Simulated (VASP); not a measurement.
# Neighbours in KMgF₃, shell by shell

KMgF₃, cubic, space group Pm3̄m (No. 221); a = 3.985 Å. This is the relaxed structure, by PBEsol in VASP.

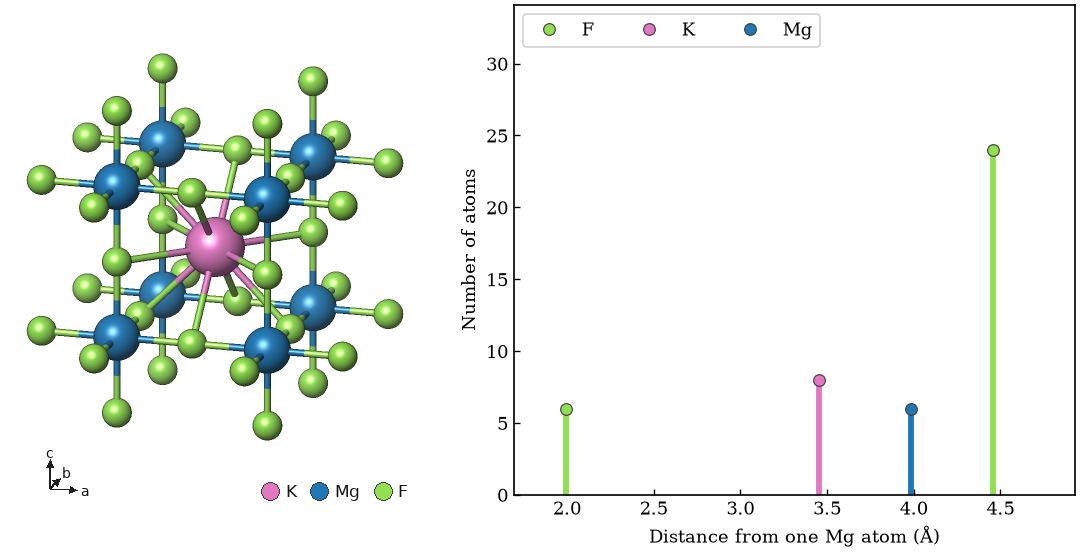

Counting outward from one Mg, the atoms come in shells: 6 F at 1.99 Å, 8 K at 3.45 Å, 6 Mg at 3.98 Å and 24 F at 4.45 Å. These are the distances at which a pair distribution function of the crystal peaks. The nearest other Mg atoms lie 3.98 Å away, 2.00 times as far as the first shell.

| distance (Å) | element | atoms |
| --- | --- | --- |
| 1.992 | F | 6 |
| 3.451 | K | 8 |
| 3.985 | Mg | 6 |
| 4.455 | F | 24 |

The run (VASP, cell relaxation, PBEsol, KMgF3, 5 atoms, k-mesh 6×6×6, cutoff 560 eV) took 8 s on 8 MPI ranks of Intel Xeon 6975P-C (Granite Rapids), shared host.
